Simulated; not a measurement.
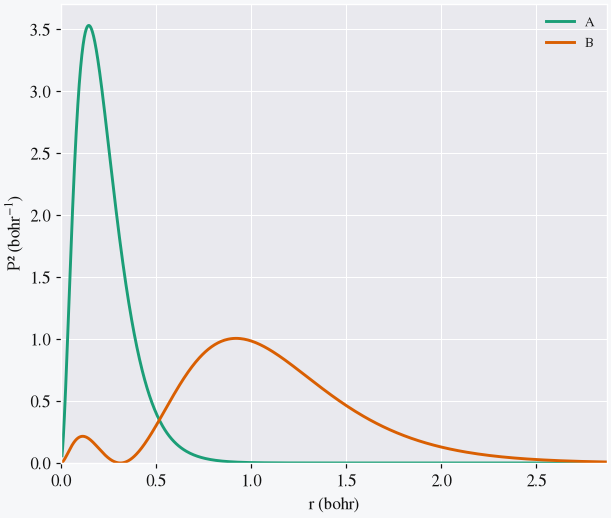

The nitrogen ion N³⁺; electrons: [He] 2s2. Method: Dirac Kohn-Sham, PBE, spin-unpolarised, spherical densities, finite nucleus; computed with the in-house radial solver.

The plot shows the radial probability densities P² (large components) of 1s and 2s.

Which curve belongs to which orbital?

A is 1s; B is 2s. 1s: outer maximum at 0.148 bohr, ⟨r⟩ = 0.229 bohr, 0 nodes, eigenvalue −450.8 eV; 2s: outer maximum at 0.923 bohr, ⟨r⟩ = 1.10 bohr, 1 node, eigenvalue −68.1 eV.

The run behind this needed 0.03 s of wall time on one thread (processor not recorded).
